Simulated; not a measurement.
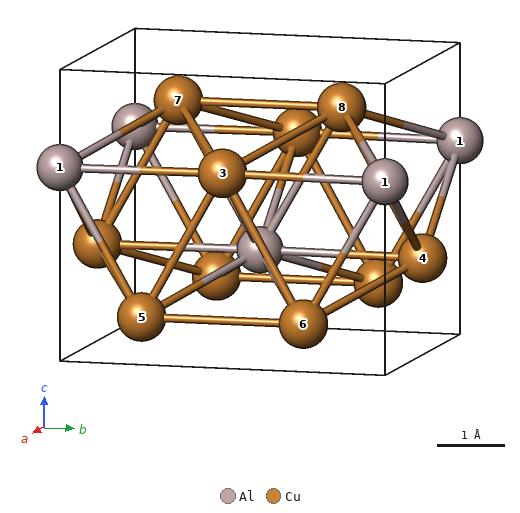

Figure 1. The input geometry (ball-and-stick view of the cell of the calculation, seen slightly off an axis; atoms are numbered from 1 in the order of the input). An atom can appear more than once, as a periodic image.

Run report: AlCu$_{3}$, geometry relaxation (part 1 of 2)

System: AlCu$_{3}$ (8 atoms in the cell).
Method: DFT LDA, scalar-relativistic, plane waves, PAW, no spin polarisation.

The structure derives from a Materials Project entry. It belongs to a series of runs on one base structure; here: cell and atoms relaxed tightly for response. Figures and captions count atoms from 1; the log counts them from 0 in places.

**The program's output**
```
band count auto-derived: 73 (N_el = 120.0; filled up to band 60; 72 by the electrons, moments and atoms)
Engine: dft, x86_64-unknown-linux-gnu
Pseudopotentials: kind: paw
Pseudopotential: Al, paw, valence charge 3, recommended cutoff 420 eV (normal), Al.paw
Pseudopotential: Cu, paw, valence charge 19, recommended cutoff 420 eV (normal), Cu.paw
Functional definition: SPW92
  exchange = slater_x
  correlation = pw_c
Crystal: 8 atoms, lattice volume = 92.259 Å³
Basis set: ecut = 420 eV, 1819 PW (Γ)
Bands: 73, of which v1, the nominal top of the filled ones, is band 60 counted from 1 (59 counted from 0)
Symmetry: 8 space group operations
Space group: Pmmn (ITA 59), of the structure as read, at distance tolerance 4.5e-5 Å
k-points: 125 of 512
Non-local potential: Al, projectors of the file, l = 0: 2, l = 1: 2, l = 2: 1
Non-local potential: Cu, projectors of the file, l = 0: 3, l = 1: 2, l = 2: 3, l = 3: 1
PAW form: soft (Blöchl's): semilocal exchange-correlation on the pseudo side does not see the compensation charge
PAW frozen core: Al, regenerated for the run's functional, and the local potential with it (the file was generated under x = pbe(κ = 0.804, μ = 0.2195149727645171), c = pbe(β = 0.06672455060314922))
PAW frozen core: Cu, regenerated for the run's functional, and the local potential with it (the file was generated under x = pbe(κ = 0.804, μ = 0.2195149727645171), c = pbe(β = 0.06672455060314922))
PAW one-centre angular grid: Al, 110 points (default); XC on 64 Gauss nodes
PAW one-centre angular grid: Cu, 590 points (default); XC on 64 Gauss nodes
Initial density: superposition of atomic densities (neutral atoms: chi_scale 0, normalization atom), corrected by the library's trained network
Initial wavefunctions: pseudopotential atomic-orbital guess
Functional: x = slater, c = lda
SCF iter   1: F=—  HF=-40361.898984 eV  |F-HF|=—  |Δ(HF+E_count)|=         —  Δρ=1.67e-2  dr2=1.05e-1  ethr=1.77e-3  ⟨swp⟩=5.2  Hψ=33225  notcnv=0  defer=76
preconditioner: auto → Kerker (q_TF=auto, 2.850 Å⁻¹)  [metal: Δε(μ)=0.019 eV  Ē_g=9.502 eV  σ=0.150 eV  W_gap=0.03  n_scr=30 (ndim 8)  ℏωp=32.8 eV  f_vac=0.001  D(μ)=2.40/eV (n_scr^D=18)]
SCF iter   2: F=—  HF=-40361.869185 eV  |F-HF|=—  |Δ(HF+E_count)|=   2.98e-2  Δρ=2.36e-3  dr2=4.69e-3  ethr=8.78e-5  ⟨swp⟩=2.0  Hψ=15699  notcnv=0  defer=269
SCF iter   3: F=—  HF=-40361.867809 eV  |F-HF|=—  |Δ(HF+E_count)|=   1.38e-3  Δρ=2.12e-3  dr2=2.37e-3  ethr=3.91e-6  ⟨swp⟩=2.0  Hψ=11707  notcnv=0  defer=269
SCF iter   4: F=—  HF=-40361.867132 eV  |F-HF|=—  |Δ(HF+E_count)|=   6.76e-4  Δρ=3.91e-4  dr2=2.34e-4  ethr=1.98e-6  ⟨swp⟩=1.4  Hψ=9128  notcnv=0  defer=269
SCF iter   5: F=—  HF=-40361.867075 eV  |F-HF|=—  |Δ(HF+E_count)|=   5.76e-5  Δρ=1.75e-4  dr2=2.26e-5  ethr=1.95e-7  ⟨swp⟩=2.1  Hψ=13269  notcnv=0  defer=269
SCF iter   6: F=—  HF=-40361.867063 eV  |F-HF|=—  |Δ(HF+E_count)|=   1.16e-5  Δρ=9.06e-5  dr2=4.68e-6  ethr=1.88e-8  ⟨swp⟩=2.0  Hψ=13142  notcnv=0  defer=269
SCF iter   7: F=—  HF=-40361.867064 eV  |F-HF|=—  |Δ(HF+E_count)|=   3.74e-7  Δρ=2.53e-5  dr2=6.00e-7  ethr=3.90e-9  ⟨swp⟩=2.0  Hψ=13343  notcnv=0  defer=269
SCF iter   8: F=-40361.867063 eV  HF=-40361.867064 eV  |F-HF|=5.79e-8  |Δ(HF+E_count)|=   5.54e-8  Δρ=7.38e-6  dr2=6.66e-8  ethr=8.33e-11  ⟨swp⟩=8.6  Hψ=38705  notcnv=0
SCF 1 converged in 8 iterations: F = -40361.867063 eV  dr2 = 6.66e-8
  greatest PAW one-centre occupation: 1.000 electrons in one spin orbital (limit 2), on the Cu atom at site 3 (counted from 0), in its partial waves of l = 0
relax step   1: F+E_penalty+E_count = -40361.86706350 eV  Δ(F+E_penalty+E_count) = +0.000e0 eV  max|allowed force component| = 3.267e-3 eV/Å  Δτ_max = 0.0000 Å  P = +0.076 GPa  Ω = 92.259 Å³  (8 SCF iters, dr2 threshold 1.00e-7 eV, accepted)
Crystal: 8 atoms, lattice volume = 92.282 Å³
Basis set: ecut = 420 eV, 1827 PW (Γ)
Initial density: handed on by an earlier stage of this run
Initial wavefunctions: those handed on with the density
iter 1 solved again at ethr=7.82e-9 eV; its pass at ethr=3.10e-3 eV (dr2=9.38e-6 eV) is discarded
SCF iter   1: F=—  HF=-40361.867082 eV  |F-HF|=—  |Δ(HF+E_count)|=         —  Δρ=1.14e-4  dr2=8.57e-6  ethr=7.82e-9  ⟨swp⟩=2.1  Hψ=34490  notcnv=0
preconditioner: auto → Kerker (q_TF=auto, 2.850 Å⁻¹)  [metal: Δε(μ)=0.013 eV  Ē_g=9.555 eV  σ=0.150 eV  W_gap=0.02  n_scr=30 (ndim 8)  ℏωp=32.8 eV  f_vac=0.001  D(μ)=2.38/eV (n_scr^D=18)]
SCF iter   2: F=—  HF=-40361.867081 eV  |F-HF|=—  |Δ(HF+E_count)|=   1.38e-6  Δρ=2.89e-5  dr2=9.68e-7  ethr=7.14e-9  ⟨swp⟩=2.2  Hψ=11968  notcnv=0
SCF iter   3: F=—  HF=-40361.867080 eV  |F-HF|=—  |Δ(HF+E_count)|=   3.67e-7  Δρ=2.33e-5  dr2=5.75e-7  ethr=8.07e-10  ⟨swp⟩=2.2  Hψ=13479  notcnv=0
iter 4 did not close the SCF: its close was put off for the readings that it lacked (scf_convergence_deferred on its scf_iter line)
SCF iter   4: F=-40361.867080 eV  HF=-40361.867080 eV  |F-HF|=2.44e-8  |Δ(HF+E_count)|=   1.07e-7  Δρ=5.78e-6  dr2=4.65e-8  ethr=4.79e-10  ⟨swp⟩=2.5  Hψ=13271  notcnv=0
iter 5 did not close the SCF: its close was put off for the readings that it lacked (scf_convergence_deferred on its scf_iter line)
SCF iter   5: F=-40361.867080 eV  HF=-40361.867080 eV  |F-HF|=8.22e-10  |Δ(HF+E_count)|=   2.23e-9  Δρ=1.49e-6  dr2=2.80e-9  ethr=3.88e-11  ⟨swp⟩=2.0  Hψ=13377  notcnv=0
SCF iter   6: F=-40361.867080 eV  HF=-40361.867080 eV  |F-HF|=1.14e-9  |Δ(HF+E_count)|=  7.35e-10  Δρ=1.01e-6  dr2=8.30e-10  ethr=2.33e-12  ⟨swp⟩=1.0  Hψ=23296  notcnv=0
SCF 2 converged in 6 iterations: F = -40361.867080 eV  dr2 = 8.30e-10
relax step   2: F+E_penalty+E_count = -40361.86708037 eV  Δ(F+E_penalty+E_count) = -1.687e-5 eV  max|allowed force component| = 2.177e-3 eV/Å  Δτ_max = 0.0001 Å  P = +0.035 GPa  Ω = 92.282 Å³  energy of the carried Pulay correction = -1.403e-5 eV  (6 SCF iters, dr2 threshold 9.68e-8 eV, accepted)
Crystal: 8 atoms, lattice volume = 92.301 Å³
iter 1 solved again at ethr=8.25e-9 eV; its pass at ethr=3.10e-3 eV (dr2=9.90e-6 eV) is discarded
SCF iter   1: F=—  HF=-40361.867091 eV  |F-HF|=—  |Δ(HF+E_count)|=         —  Δρ=1.13e-4  dr2=8.70e-6  ethr=8.25e-9  ⟨swp⟩=2.0  Hψ=34516  notcnv=0
preconditioner: auto → Kerker (q_TF=auto, 2.850 Å⁻¹)  [metal: Δε(μ)=0.015 eV  Ē_g=9.553 eV  σ=0.150 eV  W_gap=0.03  n_scr=30 (ndim 8)  ℏωp=32.8 eV  f_vac=0.001  D(μ)=2.38/eV (n_scr^D=18)]
SCF iter   2: F=—  HF=-40361.867090 eV  |F-HF|=—  |Δ(HF+E_count)|=   1.71e-6  Δρ=4.15e-5  dr2=1.62e-6  ethr=7.25e-9  ⟨swp⟩=2.5  Hψ=12639  notcnv=0
SCF iter   3: F=—  HF=-40361.867089 eV  |F-HF|=—  |Δ(HF+E_count)|=   5.26e-7  Δρ=2.58e-5  dr2=6.48e-7  ethr=1.35e-9  ⟨swp⟩=2.3  Hψ=13617  notcnv=0
SCF iter   4: F=—  HF=-40361.867089 eV  |F-HF|=—  |Δ(HF+E_count)|=   1.41e-7  Δρ=6.93e-6  dr2=4.44e-8  ethr=5.40e-10  ⟨swp⟩=2.2  Hψ=12892  notcnv=0
iter 5 did not close the SCF: its close was put off for the readings that it lacked (scf_convergence_deferred on its scf_iter line)
SCF iter   5: F=-40361.867089 eV  HF=-40361.867089 eV  |F-HF|=2.98e-10  |Δ(HF+E_count)|=   8.70e-9  Δρ=1.22e-6  dr2=1.40e-9  ethr=3.70e-11  ⟨swp⟩=2.1  Hψ=13272  notcnv=0
SCF iter   6: F=-40361.867089 eV  HF=-40361.867089 eV  |F-HF|=5.09e-10  |Δ(HF+E_count)|=  9.82e-10  Δρ=6.54e-7  dr2=5.09e-10  ethr=1.17e-12  ⟨swp⟩=1.9  Hψ=24730  notcnv=0
SCF 3 converged in 6 iterations: F = -40361.867089 eV  dr2 = 5.09e-10
relax step   3: F+E_penalty+E_count = -40361.86708891 eV  Δ(F+E_penalty+E_count) = -8.543e-6 eV  max|allowed force component| = 9.852e-4 eV/Å  Δτ_max = 0.0004 Å  P = +0.002 GPa  Ω = 92.301 Å³  energy of the carried Pulay correction = -2.579e-5 eV  (6 SCF iters, dr2 threshold 3.23e-8 eV, accepted)
Initial wavefunctions: pseudopotential atomic-orbital guess (no wavefunctions were taken with the density)
iter 1 solved again at ethr=3.92e-8 eV; its pass at ethr=3.10e-3 eV (dr2=4.71e-5 eV) is discarded
SCF iter   1: F=—  HF=-40361.867125 eV  |F-HF|=—  |Δ(HF+E_count)|=         —  Δρ=1.06e-5  dr2=2.89e-9  ethr=3.92e-8  ⟨swp⟩=3.0  Hψ=54381  notcnv=0
eigensolver tolerance schedule: the retry pair's looser diagonalisation over-reported the residual by 16296.41 of it (diagonalisation noise at 0.26 of the residual, at the tolerance the schedule requests for it); recorded, not acted on — ethr = c·dr2/N_el stays at c = 1.0e-1
preconditioner: auto → Kerker (q_TF=auto, 2.850 Å⁻¹)  [metal: Δε(μ)=0.015 eV  Ē_g=9.552 eV  σ=0.150 eV  W_gap=0.02  n_scr=30 (ndim 8)  ℏωp=32.8 eV  f_vac=0.001  D(μ)=2.38/eV (n_scr^D=18)]
SCF iter   2: F=—  HF=-40361.867122 eV  |F-HF|=—  |Δ(HF+E_count)|=   2.95e-6  Δρ=5.40e-6  dr2=7.86e-10  ethr=2.41e-12  ⟨swp⟩=3.0  Hψ=21078  notcnv=0
SCF iter   3: F=—  HF=-40361.867122 eV  |F-HF|=—  |Δ(HF+E_count)|=   1.31e-8  Δρ=7.77e-7  dr2=1.89e-10  ethr=1.00e-12  ⟨swp⟩=2.3  Hψ=12159  notcnv=0
SCF iter   4: F=—  HF=-40361.867122 eV  |F-HF|=—  |Δ(HF+E_count)|=  9.46e-11  Δρ=1.35e-7  dr2=2.36e-11  ethr=1.00e-12  ⟨swp⟩=1.0  Hψ=9125  notcnv=0
iter 5 did not close the SCF: its close was put off for the readings that it lacked (scf_convergence_deferred on its scf_iter line)
SCF iter   5: F=-40361.867122 eV  HF=-40361.867122 eV  |F-HF|=0.00e0  |Δ(HF+E_count)|=  2.18e-11  Δρ=3.36e-8  dr2=1.34e-12  ethr=1.00e-12  ⟨swp⟩=1.0  Hψ=9125  notcnv=0
iter 6 did not close the SCF: its close was put off for the readings that it lacked (scf_convergence_deferred on its scf_iter line)
SCF iter   6: F=-40361.867122 eV  HF=-40361.867122 eV  |F-HF|=1.46e-11  |Δ(HF+E_count)|=  1.46e-11  Δρ=2.23e-8  dr2=3.83e-13  ethr=1.00e-12  ⟨swp⟩=1.0  Hψ=9125  notcnv=0
iter 7 did not close the SCF: its close was put off for the readings that it lacked (scf_convergence_deferred on its scf_iter line)
SCF iter   7: F=-40361.867122 eV  HF=-40361.867122 eV  |F-HF|=2.18e-11  |Δ(HF+E_count)|=  1.46e-11  Δρ=1.64e-8  dr2=1.25e-13  ethr=1.00e-12  ⟨swp⟩=1.0  Hψ=9125  notcnv=0
iter 8 did not close the SCF: its close was put off for the readings that it lacked (scf_convergence_deferred on its scf_iter line)
SCF iter   8: F=-40361.867122 eV  HF=-40361.867122 eV  |F-HF|=7.28e-12  |Δ(HF+E_count)|=  7.28e-12  Δρ=2.95e-9  dr2=7.45e-15  ethr=1.00e-12  ⟨swp⟩=1.0  Hψ=9125  notcnv=0
SCF iter   9: F=-40361.867122 eV  HF=-40361.867122 eV  |F-HF|=0.00e0  |Δ(HF+E_count)|=    0.00e0  Δρ=1.56e-9  dr2=1.01e-15  ethr=1.00e-12  ⟨swp⟩=2.2  Hψ=24971  notcnv=0
SCF 4 converged in 9 iterations: F = -40361.867122 eV  dr2 = 1.01e-15
relax step   4: F+E_penalty+E_count = -40361.86712161 eV  Δ(F+E_penalty+E_count) = -3.269e-5 eV  max|allowed force component| = 9.942e-4 eV/Å  Δτ_max = 0.0000 Å  P = +0.002 GPa  Ω = 92.301 Å³  stress off target by 7.50e-3 GPa  SCF on the basis re-selected at this cell (its energy is not comparable with the rows above)  (9 SCF iters)
```

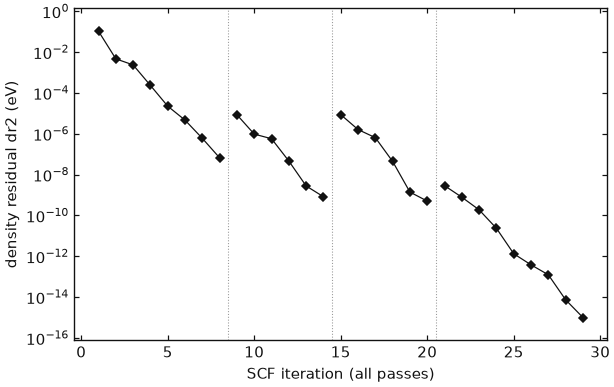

Figure 2. Convergence of the self-consistent field: density residual dr2 against the SCF iteration. The dotted lines part the SCF passes of the relaxation: geometry steps, rejected trials and re-solves on a re-selected basis. The passes take 8, 6, 6 and 9 iterations.

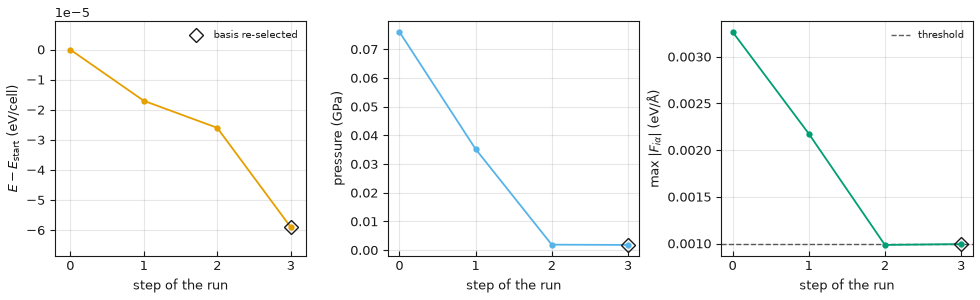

Figure 3. Progress of the relaxation, step by step (the first geometry is step 0 here and step 1 in the log). The energy falls by next to nothing (0.0 meV per cell of the calculation) in 2 geometry steps. The largest force component goes from 0.0033 to 0.00099 eV/Å. Pressure: 0.08 GPa at the start and 0.00 GPa at the end. The atoms keep their places relative to the cell (all moves are under 0.005 Å). A last SCF at the same geometry on a re-selected plane-wave basis shifts the energy by next to nothing (0.0 meV per cell of the calculation).

```
basis re-selected at this cell: Δ(F+E_penalty+E_count) = -3.269e-5 eV, ΔP = -0.000 GPa vs the last step (what re-selecting the basis moved, of the pressure what is left beyond the Pulay correction that the steps carried, after the strain that the cell walked since its last selection, with what the two solves' SCF thresholds leave and, on support functions, any second-order correction that the steps lacked; it is no measure of the basis error at this ecutwfc). This SCF's stress stands 7.50e-3 GPa from its target on what of the cell is left free (relax.cell.stress_tol is 1.00e-2 GPa) and its largest allowed force component is 9.94e-4 eV/Å (relax.f_tol is 1.00e-3 eV/Å): within both
SCF converged after 9 iterations
Free energy (F): -40361.867122 eV
Harris-Foulkes:  -40361.867122 eV  (|F-HF|=0.00e0)
Internal energy: -40361.692328 eV  (E = F + TS)
E sigma→0 (E₀):  -40361.779725 eV
Entropy (-TS):   -0.174793 eV (-21.849 meV/atom)
Fermi energy:    15.910231 eV
--- Per-component energies (eV) ---
  E_band       = -2248.310045
  E_kinetic    = 1859.745219
  E_local      = -27463.420290  (includes V_loc(G=0)·N_el)
  E_nonlocal   = 2373.864865
  E_hartree    = 12222.053454
  E_xc         = -621.975027
  E_vxc        = -763.320266  (∫ρ·V_xc dr)
  E_paw        = -10434.713596  (= ΣΔE_a)
  E_vpaw       = -2699.287742  (= ΣTr[D̂ρ^β])
  E_aug_tail   = 0.001261  (compensation charges beyond the density's cutoff)
  E_ewald      = -18300.057608
  E_core_change = 2.809394  (= ΣΔE_core)
  E_smearing   = -0.174793  (= −TS)
  E_closure    = -0.000000  (closes the sum)
  Σ components = -40361.867122   (vs F -40361.867122, Δ=0.00e0)
```

Cost: a run of the LDA cell relaxation behind this (8 atoms in its input) took 78 s (wall time) on 4 threads of Intel Xeon at 2.7 GHz, with a peak memory of 0.94 GiB. Launch command: `dft run input.yaml --threads 4 --pin off --max-ram 12288MiB --backend cpu --events-out ev --progress --plain --runs-dir out`. The host was shared with other jobs. The program was a development build.
